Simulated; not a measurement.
# C₂H₇MgN: single points with varied inputs

How do the results and run time of C₂H₇MgN respond when the settings are drawn wide?

Computed with an electronic-structure code, Gaussian basis. Level: the settings change from run to run.

**1. The geometry**

The geometry comes from an earlier relaxation with PBE0-D4 in a triple-zeta def2 set; it is a stationary point, not always the lowest conformer.

SMILES `C[N](C)[MgH]`, 11 atoms, charge 0, spin multiplicity 1.

Atoms are counted from 1 here; the program's logs count them from 0.

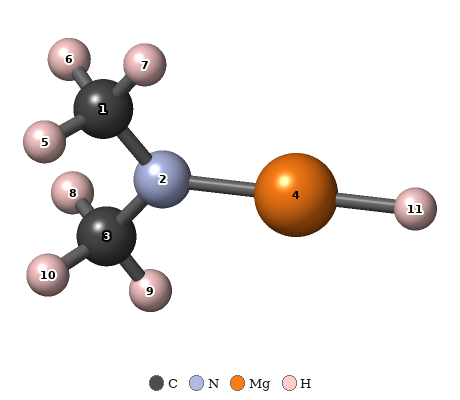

The structure; carbon dark grey, nitrogen light blue, magnesium orange, hydrogen pink; atoms are numbered from 1 in the order of the file.

**2. revPBE/aug-cc-pVDZ**

Contents of in.yaml:

```yaml
crystal:
  periodic: [false, false, false]
  atoms:
    - {symbol: C, position_ang: [-0.353924, 1.220159, -0.343480]}
    - {symbol: N, position_ang: [-0.120180, -0.174087, -0.079047]}
    - {symbol: C, position_ang: [1.028293, -0.340716, 0.770558]}
    - {symbol: Mg, position_ang: [-1.179874, -1.597300, -0.755868]}
    - {symbol: H, position_ang: [0.502496, 1.702429, -0.846371]}
    - {symbol: H, position_ang: [-0.538771, 1.798397, 0.578703]}
    - {symbol: H, position_ang: [-1.226319, 1.367875, -0.990894]}
    - {symbol: H, position_ang: [0.908118, 0.164441, 1.744889]}
    - {symbol: H, position_ang: [1.223344, -1.398409, 0.983447]}
    - {symbol: H, position_ang: [1.948667, 0.069339, 0.319224]}
    - {symbol: H, position_ang: [-2.126349, -2.869328, -1.360561]}
basis:
  gaussian: {orbitals: aug-cc-pVDZ}
hamiltonian: {xc: {name: revPBE}}
output: {forces: true}
```

The run is started by

```bash
> dft run in.yaml --threads 4 --pin off --events-out ev --progress --plain --max-ram 10444MiB
```

The program printed, shortened:

```text
Functional definition: revPBE
  name "revPBE"
  cite "Zhang & Yang, Phys. Rev. Lett. 80, 890 (1998) doi:10.1103/PhysRevLett.80.890"
  cite "Perdew, Burke & Ernzerhof, Phys. Rev. Lett. 77, 3865 (1996) doi:10.1103/PhysRevLett.77.3865"
[...]
1481 factors; their error is unknown
[...]
mean field -9120.04787550 eV, -335.1555776341 hartree, gradient 2.3e-5 eV, S^2 0.000000; 0 other end points of the search recorded, 0 dependent functions left out
[...]
reference -9120.04800002 eV, -335.1555822100 hartree; 19, 19 occupied and 140, 140 virtual orbitals, 1481 factors
Total energy: -9120.04800002 eV, -335.1555822100 hartree
Atom 0 at    -0.353924     1.220159    -0.343480 Å, force    -0.086599     0.150396    -0.073947 eV/Å
Atom 1 at    -0.120180    -0.174087    -0.079047 Å, force    -0.123197    -0.165325    -0.078031 eV/Å
Atom 2 at     1.028293    -0.340716     0.770558 Å, force     0.129536    -0.093334     0.100214 eV/Å
Atom 3 at    -1.179874    -1.597300    -0.755868 Å, force    -0.213121    -0.285767    -0.136314 eV/Å
Atom 4 at     0.502496     1.702429    -0.846371 Å, force     0.367037     0.246538    -0.220056 eV/Å
Atom 5 at    -0.538771     1.798397     0.578703 Å, force    -0.080798     0.287284     0.393333 eV/Å
Atom 6 at    -1.226319     1.367875    -0.990894 Å, force    -0.373444     0.073979    -0.277650 eV/Å
Atom 7 at     0.908118     0.164441     1.744889 Å, force    -0.020508     0.219224     0.441983 eV/Å
Atom 8 at     1.223344    -1.398409     0.983447 Å, force     0.092037    -0.451585     0.097501 eV/Å
Atom 9 at     1.948667     0.069339     0.319224 Å, force     0.427754     0.178067    -0.171177 eV/Å
Atom 10 at    -2.126349    -2.869328    -1.360561 Å, force    -0.118697    -0.159477    -0.075854 eV/Å
Dipole moment:     0.020996     0.028533     0.013502 e Å
```

Wall time 1.5 s (4 threads of Intel Xeon Platinum 8488C, shared host).

Largest force 0.494 eV/Å, dipole 0.18 D.

**3. B2GP-PLYP/aug-cc-pVDZ**

This run has unrestricted orbitals, coordinates scaled by 1.05, density fitting with def2-universal-jkfit.

Contents of in.yaml:

```yaml
crystal:
  periodic: [false, false, false]
  atoms:
    - {symbol: C, position_ang: [-0.371620, 1.281167, -0.360654]}
    - {symbol: N, position_ang: [-0.126189, -0.182792, -0.083000]}
    - {symbol: C, position_ang: [1.079708, -0.357751, 0.809086]}
    - {symbol: Mg, position_ang: [-1.238868, -1.677165, -0.793662]}
    - {symbol: H, position_ang: [0.527621, 1.787550, -0.888689]}
    - {symbol: H, position_ang: [-0.565709, 1.888316, 0.607638]}
    - {symbol: H, position_ang: [-1.287634, 1.436269, -1.040438]}
    - {symbol: H, position_ang: [0.953523, 0.172664, 1.832133]}
    - {symbol: H, position_ang: [1.284512, -1.468329, 1.032619]}
    - {symbol: H, position_ang: [2.046101, 0.072806, 0.335185]}
    - {symbol: H, position_ang: [-2.232667, -3.012794, -1.428589]}
basis:
  gaussian: {orbitals: aug-cc-pVDZ, fitting: {mean_field: def2-universal-jkfit}}
magnetization: {spin_polarized: true, initial_magnetization: 0}
hamiltonian: {xc: {name: B2GP-PLYP}}
output: {forces: true}
```

Same command.

The program printed, shortened:

```text
Functional definition: B2GP-PLYP
  name "B2GP-PLYP"
  cite "Karton, Tarnopolsky, Lamère, Schatz & Martin, J. Phys. Chem. A 112, 12868 (2008) doi:10.1021/jp801805p"
  cite "Becke, Phys. Rev. A 38, 3098 (1988) doi:10.1103/PhysRevA.38.3098"
  cite "Lee, Yang & Parr, Phys. Rev. B 37, 785 (1988) doi:10.1103/PhysRevB.37.785"
[...]
465 factors; integrals over basis functions are off by at most 4.9e-1 eV
[...]
mean field -9106.70685343 eV, -334.6653041160 hartree, gradient 2.8e-6 eV, S^2 0.000000; 0 other end points of the search recorded, 0 dependent functions left out
4 core orbitals not correlated: weight in the atoms' cores, before any rotation towards them, 1.000 or more for the frozen orbitals, at most 0.000 for the correlated occupied ones
reference -9106.70702713 eV, -334.6653104992 hartree; 15, 15 occupied and 140, 140 virtual orbitals, 465 factors
[...]
Atom 1 at    -0.126189    -0.182792    -0.083000 Å, force     0.438573     0.587821     0.281886 eV/Å
Atom 2 at     1.079708    -0.357751     0.809086 Å, force     0.043802     0.160642     0.020228 eV/Å
Atom 3 at    -1.238868    -1.677165    -0.793662 Å, force     0.223286     0.299859     0.142445 eV/Å
Atom 4 at     0.527621     1.787550    -0.888689 Å, force    -1.120832    -0.721018     0.681268 eV/Å
Atom 5 at    -0.565709     1.888316     0.607638 Å, force     0.258230    -0.848567    -1.205773 eV/Å
Atom 6 at    -1.287634     1.436269    -1.040438 Å, force     1.186128    -0.328860     0.889027 eV/Å
Atom 7 at     0.953523     0.172664     1.832133 Å, force     0.090957    -0.659525    -1.340627 eV/Å
Atom 8 at     1.284512    -1.468329     1.032619 Å, force    -0.368921     1.427147    -0.364250 eV/Å
Atom 9 at     2.046101     0.072806     0.335185 Å, force    -1.286617    -0.533731     0.547625 eV/Å
Atom 10 at    -2.232667    -3.012794    -1.428589 Å, force     0.408888     0.549603     0.261218 eV/Å
Dipole moment:     0.011668     0.016056     0.007573 e Å
```

Run time: 6.5 s. Hardware: 4 threads of Intel Xeon Platinum 8488C, shared host; peak memory 0.47 GiB.

Largest force 1.518 eV/Å, dipole 0.10 D, ⟨S²⟩ 0.000.

**4. PBE0/def2-TZVP**

Options: charge +1, multiplicity 2, D3(BJ) dispersion, high accuracy, the search for lower states set to light.

Contents of in.yaml:

```yaml
crystal:
  periodic: [false, false, false]
  atoms:
    - {symbol: C, position_ang: [-0.353924, 1.220159, -0.343480]}
    - {symbol: N, position_ang: [-0.120180, -0.174087, -0.079047]}
    - {symbol: C, position_ang: [1.028293, -0.340716, 0.770558]}
    - {symbol: Mg, position_ang: [-1.179874, -1.597300, -0.755868]}
    - {symbol: H, position_ang: [0.502496, 1.702429, -0.846371]}
    - {symbol: H, position_ang: [-0.538771, 1.798397, 0.578703]}
    - {symbol: H, position_ang: [-1.226319, 1.367875, -0.990894]}
    - {symbol: H, position_ang: [0.908118, 0.164441, 1.744889]}
    - {symbol: H, position_ang: [1.223344, -1.398409, 0.983447]}
    - {symbol: H, position_ang: [1.948667, 0.069339, 0.319224]}
    - {symbol: H, position_ang: [-2.126349, -2.869328, -1.360561]}
basis:
  gaussian: {orbitals: def2-TZVP}
total_charge: 1
magnetization: {spin_polarized: true, initial_magnetization: 1}
hamiltonian: {xc: {name: PBE0}, dispersion: d3bj}
accuracy: high
scf: {lower_state_search: light}
output: {forces: true}
```

The command is unchanged.

The program printed, shortened:

```text
Functional definition: PBE0
  name "PBE0"
  cite "Adamo & Barone, J. Chem. Phys. 110, 6158 (1999) doi:10.1063/1.478522"
  cite "Perdew, Burke & Ernzerhof, Phys. Rev. Lett. 77, 3865 (1996) doi:10.1103/PhysRevLett.77.3865"
  parent pbe
[...]
3195 factors; integrals over basis functions are off by at most 5.2e-9 eV
[...]
mean field -9108.64470854 eV, -334.7365189778 hartree, gradient 1.2e-8 eV, S^2 0.755106; 0 other end points of the search recorded, 0 dependent functions left out
[...]
reference -9108.64471258 eV, -334.7365191263 hartree; 19, 18 occupied and 148, 149 virtual orbitals, 3195 factors
Total energy: -9108.81668533 eV, -334.7428390081 hartree
Atom 0 at    -0.353924     1.220159    -0.343480 Å, force    -0.704776     0.385190    -0.542683 eV/Å
Atom 1 at    -0.120180    -0.174087    -0.079047 Å, force     1.769671     2.376858     1.133572 eV/Å
Atom 2 at     1.028293    -0.340716     0.770558 Å, force     0.373791    -0.832308     0.326514 eV/Å
Atom 3 at    -1.179874    -1.597300    -0.755868 Å, force    -1.348157    -1.810400    -0.861576 eV/Å
Atom 4 at     0.502496     1.702429    -0.846371 Å, force     0.012174    -0.272238     0.198415 eV/Å
Atom 5 at    -0.538771     1.798397     0.578703 Å, force     0.174777    -0.288054    -0.023609 eV/Å
Atom 6 at    -1.226319     1.367875    -0.990894 Å, force     0.090304    -0.083320     0.072009 eV/Å
Atom 7 at     0.908118     0.164441     1.744889 Å, force    -0.154205     0.083415    -0.288733 eV/Å
Atom 8 at     1.223344    -1.398409     0.983447 Å, force    -0.075513     0.104033    -0.061625 eV/Å
Atom 9 at     1.948667     0.069339     0.319224 Å, force    -0.315738     0.098051    -0.065880 eV/Å
Atom 10 at    -2.126349    -2.869328    -1.360561 Å, force     0.177672     0.238773     0.113594 eV/Å
Dipole moment:     0.233561     0.314075     0.149408 e Å
```

It took 9 s on 4 threads of Intel Xeon Platinum 8488C, shared host; peak memory 1 GiB.

Largest force 3.173 eV/Å, ⟨S²⟩ 0.755.

**5. CCSD/x2c-TZVPPall**

Options: multiplicity 3, a grid of angular degree 23, finite nuclei, the search for lower states set to off.

Edit in.yaml of step 4 so:

```diff
@@ -15,8 +15,6 @@
 basis:
-  gaussian: {orbitals: def2-TZVP}
-total_charge: 1
-magnetization: {spin_polarized: true, initial_magnetization: 1}
-hamiltonian: {xc: {name: PBE0}, dispersion: d3bj}
-accuracy: high
-scf: {lower_state_search: light}
-output: {forces: true}
+  gaussian: {orbitals: x2c-TZVPPall, final_grid: {core_spheres: 8, valence_spheres: 7, degree: 23}, nuclear_model: gaussian}
+magnetization: {spin_polarized: true, initial_magnetization: 2}
+hamiltonian: {xc: {name: HF}}
+correlation: {method: ccsd}
+scf: {lower_state_search: off}
```

Same command.

The program printed, shortened:

```text
Functional definition: HF
  name "HF"
  cite "Fock, Z. Phys. 61, 126 (1930) doi:10.1007/BF01340294"
  parent pbe
[...]
1380 factors; integrals over basis functions are off by at most 1.1e-3 eV
[...]
mean field -9092.73995827 eV, -334.1520301861 hartree, gradient 5.3e-6 eV, S^2 2.020212; 0 other end points of the search recorded, 0 dependent functions left out
4 core orbitals not correlated: weight in the atoms' cores, before any rotation towards them, 1.000 or more for the frozen orbitals, at most 0.000 for the correlated occupied ones
reference -9092.73995827 eV, -334.1520301861 hartree; 16, 14 occupied and 203, 205 virtual orbitals, 1380 factors
second order -20.04972841 eV of doubles, -0.00000000 eV of singles
cycle   1  -20.95390605 eV  change   -9.0e-1 eV  update   9.8e-2
[...]
cycle  13  -21.55163577 eV  change   -1.5e-5 eV  update   3.7e-5
Total energy: -9114.29159405 eV, -334.9440381925 hartree
Relativity: scalar
Checks for a lower state left out: stability, starts, cluster_reference, orbital_swaps, neighbouring_geometries, increment
```

Wall time 7.2 min (4 threads of Intel Xeon Platinum 8488C, shared host); peak memory 4.7 GiB.

⟨S²⟩ 2.020, T1 0.016.

**6. r2SCAN50/def2-TZVP**

Set apart from the defaults: D4 dispersion.

Edit in.yaml of step 5 so:

```diff
@@ -15,6 +15,4 @@
 basis:
-  gaussian: {orbitals: x2c-TZVPPall, final_grid: {core_spheres: 8, valence_spheres: 7, degree: 23}, nuclear_model: gaussian}
-magnetization: {spin_polarized: true, initial_magnetization: 2}
-hamiltonian: {xc: {name: HF}}
-correlation: {method: ccsd}
-scf: {lower_state_search: off}
+  gaussian: {orbitals: def2-TZVP}
+hamiltonian: {xc: {name: r2SCAN50}, dispersion: d4}
+output: {forces: true}
```

Same command.

The program printed, shortened:

```text
Functional definition: r2SCAN50
  name "r2SCAN50"
  cite "Bursch, Neugebauer, Ehlert & Grimme, J. Chem. Phys. 156, 134105 (2022) doi:10.1063/5.0086040"
  cite "Furness, Kaplan, Ning, Perdew & Sun, J. Phys. Chem. Lett. 11, 8208 (2020) doi:10.1021/acs.jpclett.0c02405"
  cite "Furness, Kaplan, Ning, Perdew & Sun, J. Phys. Chem. Lett. 11, 9248 (2020) doi:10.1021/acs.jpclett.0c03077"
  parent r2scan
[...]
1242 factors; their error is unknown
[...]
mean field -9119.41733558 eV, -335.1324057193 hartree, gradient 6.5e-5 eV, S^2 0.000000; 0 other end points of the search recorded, 0 dependent functions left out
[...]
reference -9119.41734538 eV, -335.1324060798 hartree; 19, 19 occupied and 148, 148 virtual orbitals, 1242 factors
Total energy: -9119.47793872 eV, -335.1346328440 hartree
Atom 0 at    -0.353924     1.220159    -0.343480 Å, force     0.052262     0.002727     0.037095 eV/Å
Atom 1 at    -0.120180    -0.174087    -0.079047 Å, force     0.085383     0.114362     0.056048 eV/Å
Atom 2 at     1.028293    -0.340716     0.770558 Å, force    -0.001816     0.064124    -0.006530 eV/Å
Atom 3 at    -1.179874    -1.597300    -0.755868 Å, force     0.080537     0.108329     0.051159 eV/Å
Atom 4 at     0.502496     1.702429    -0.846371 Å, force    -0.248586    -0.153719     0.145465 eV/Å
Atom 5 at    -0.538771     1.798397     0.578703 Å, force     0.052462    -0.182073    -0.266078 eV/Å
Atom 6 at    -1.226319     1.367875    -0.990894 Å, force     0.241602    -0.047178     0.179935 eV/Å
Atom 7 at     0.908118     0.164441     1.744889 Å, force     0.022623    -0.148324    -0.290130 eV/Å
Atom 8 at     1.223344    -1.398409     0.983447 Å, force    -0.059226     0.292539    -0.062515 eV/Å
Atom 9 at     1.948667     0.069339     0.319224 Å, force    -0.277466    -0.121062     0.122166 eV/Å
Atom 10 at    -2.126349    -2.869328    -1.360561 Å, force     0.052225     0.070274     0.033383 eV/Å
Dipole moment:     0.021107     0.028737     0.013617 e Å
```

Wall time 2.1 s (4 threads of Intel Xeon Platinum 8488C, shared host); peak memory 0.42 GiB.

Largest force 0.327 eV/Å, dipole 0.18 D.

**7. PBE0-DH/def2-TZVPD**

Edit in.yaml of step 6 so:

```diff
@@ -15,4 +15,4 @@
 basis:
-  gaussian: {orbitals: def2-TZVP}
-hamiltonian: {xc: {name: r2SCAN50}, dispersion: d4}
+  gaussian: {orbitals: def2-TZVPD}
+hamiltonian: {xc: {name: PBE0-DH}}
 output: {forces: true}
```

Launched as before.

The program printed, shortened:

```text
Functional definition: PBE0-DH
  name "PBE0-DH"
  cite "Brémond & Adamo, J. Chem. Phys. 135, 024106 (2011) doi:10.1063/1.3604569"
  cite "Perdew, Burke & Ernzerhof, Phys. Rev. Lett. 77, 3865 (1996) doi:10.1103/PhysRevLett.77.3865"
[...]
1553 factors; integrals over basis functions are off by at most 7.5e-4 eV
[...]
mean field -9112.94978686 eV, -334.8947276879 hartree, gradient 6.3e-6 eV, S^2 0.000000; 0 other end points of the search recorded, 0 dependent functions left out
4 core orbitals not correlated: weight in the atoms' cores, before any rotation towards them, 1.000 or more for the frozen orbitals, at most 0.000 for the correlated occupied ones
reference -9112.94981722 eV, -334.8947288036 hartree; 15, 15 occupied and 190, 190 virtual orbitals, 1553 factors
second order -24.97189236 eV of doubles, -0.00000000 eV of singles
[...]
Atom 1 at    -0.120180    -0.174087    -0.079047 Å, force     0.027538     0.036768     0.018883 eV/Å
Atom 2 at     1.028293    -0.340716     0.770558 Å, force     0.023681     0.036941     0.014009 eV/Å
Atom 3 at    -1.179874    -1.597300    -0.755868 Å, force     0.018006     0.024400     0.011250 eV/Å
Atom 4 at     0.502496     1.702429    -0.846371 Å, force    -0.097857    -0.062726     0.056264 eV/Å
Atom 5 at    -0.538771     1.798397     0.578703 Å, force     0.019657    -0.074141    -0.104129 eV/Å
Atom 6 at    -1.226319     1.367875    -0.990894 Å, force     0.090443    -0.018553     0.067546 eV/Å
Atom 7 at     0.908118     0.164441     1.744889 Å, force     0.006336    -0.059055    -0.114856 eV/Å
Atom 8 at     1.223344    -1.398409     0.983447 Å, force    -0.022981     0.109563    -0.023867 eV/Å
Atom 9 at     1.948667     0.069339     0.319224 Å, force    -0.110376    -0.048538     0.046145 eV/Å
Atom 10 at    -2.126349    -2.869328    -1.360561 Å, force     0.017509     0.023604     0.011195 eV/Å
Dipole moment:     0.022318     0.030343     0.014381 e Å
```

Wall time 8 s (4 threads of Intel Xeon Platinum 8488C, shared host); peak memory 0.75 GiB.

Largest force 0.129 eV/Å, dipole 0.19 D.

**8. r2SCAN/cc-pVTZ**

This run has D3(BJ) dispersion, the search for lower states set to full.

Edit in.yaml of step 7 so:

```diff
@@ -15,4 +15,5 @@
 basis:
-  gaussian: {orbitals: def2-TZVPD}
-hamiltonian: {xc: {name: PBE0-DH}}
+  gaussian: {orbitals: cc-pVTZ}
+hamiltonian: {xc: {name: r2SCAN}, dispersion: d3bj}
+scf: {lower_state_search: full}
 output: {forces: true}
```

Launched as before.

The program printed, shortened:

```text
Warning: the engine holds no damping parameters fitted to this dispersion correction and functional, so the run takes those fitted to r2scan beside the three-body term, which d3bj leaves out (hamiltonian.dispersion, under Limitations)
Functional definition: r2SCAN
  name "r2SCAN"
  cite "Furness, Kaplan, Ning, Perdew & Sun, J. Phys. Chem. Lett. 11, 8208 (2020) doi:10.1021/acs.jpclett.0c02405"
  cite "Furness, Kaplan, Ning, Perdew & Sun, J. Phys. Chem. Lett. 11, 9248 (2020) doi:10.1021/acs.jpclett.0c03077"
  parent r2scan
[...]
1197 factors; their error is unknown
[...]
mean field -9120.55533544 eV, -335.1742264431 hartree, gradient 1.7e-5 eV, S^2 0.000000; 2 other end points of the search recorded, 0 dependent functions left out
[...]
reference -9120.55535429 eV, -335.1742271356 hartree; 19, 19 occupied and 203, 203 virtual orbitals, 1197 factors
Total energy: -9120.61073489 eV, -335.1762623353 hartree
Atom 0 at    -0.353924     1.220159    -0.343480 Å, force    -0.034778     0.199933    -0.039569 eV/Å
Atom 1 at    -0.120180    -0.174087    -0.079047 Å, force    -0.122751    -0.164760    -0.077453 eV/Å
Atom 2 at     1.028293    -0.340716     0.770558 Å, force     0.165208    -0.025613     0.121579 eV/Å
Atom 3 at    -1.179874    -1.597300    -0.755868 Å, force    -0.023815    -0.031775    -0.015435 eV/Å
Atom 4 at     0.502496     1.702429    -0.846371 Å, force     0.011704     0.016484     0.001428 eV/Å
Atom 5 at    -0.538771     1.798397     0.578703 Å, force     0.006164     0.016454     0.009457 eV/Å
Atom 6 at    -1.226319     1.367875    -0.990894 Å, force     0.006128    -0.006727     0.005162 eV/Å
Atom 7 at     0.908118     0.164441     1.744889 Å, force     0.009423     0.012809     0.012112 eV/Å
Atom 8 at     1.223344    -1.398409     0.983447 Å, force    -0.006134     0.007111    -0.004717 eV/Å
Atom 9 at     1.948667     0.069339     0.319224 Å, force     0.015667     0.012072     0.004578 eV/Å
Atom 10 at    -2.126349    -2.869328    -1.360561 Å, force    -0.026816    -0.035987    -0.017143 eV/Å
Dipole moment:     0.034385     0.046527     0.022056 e Å
```

Wall time 4.7 s (4 threads of Intel Xeon Platinum 8488C, shared host); peak memory 0.37 GiB.

Largest force 0.220 eV/Å, dipole 0.30 D.

**9. All runs side by side**

```tsv
level	charge	multiplicity	geometry	functions	energy (eV)	time
revPBE/aug-cc-pVDZ	0	1	relaxed	159	-9120.048	1.5 s
B2GP-PLYP/aug-cc-pVDZ	0	1	scaled	159	-9112.915	6.5 s
PBE0/def2-TZVP	1	2	relaxed	167	-9108.817	9 s
CCSD/x2c-TZVPPall	0	3	relaxed	223	-9114.292	7.2 min
r2SCAN50/def2-TZVP	0	1	relaxed	167	-9119.478	2.1 s
PBE0-DH/def2-TZVPD	0	1	relaxed	209	-9116.071	8 s
r2SCAN/cc-pVTZ	0	1	relaxed	222	-9120.611	4.7 s
```

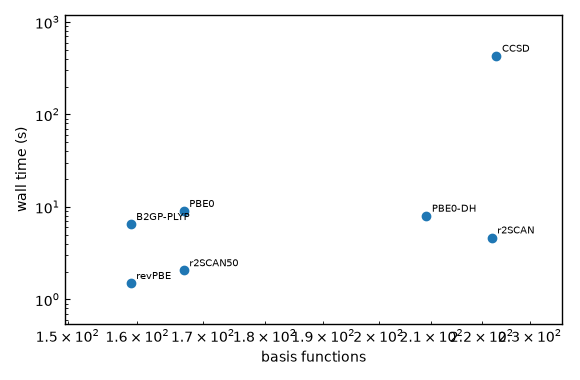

Wall time against the number of basis functions (shared host).

**10. What came out**

| quantity | value |
| --- | --- |
| runs | 7 |
| quickest | revPBE/aug-cc-pVDZ, 1.5 s |
| slowest | CCSD/x2c-TZVPPall, 7.2 min |
| spread of total energies, same state and geometry | 4.5 eV |
| dipole, same state and geometry | 0.18 to 0.30 D |

What this shows: CCSD/x2c-TZVPPall took 287 times as long as revPBE/aug-cc-pVDZ. The jobs differ in tasks and options as well as level. The totals spread over 5 eV; they can't be compared across methods or bases. At the PBE0-D4/def2-TZVP geometry and in the same state, the sound runs without point charges leave forces up to 0.49 eV/Å (revPBE/aug-cc-pVDZ), against 1.5 eV/Å where the atoms were moved.
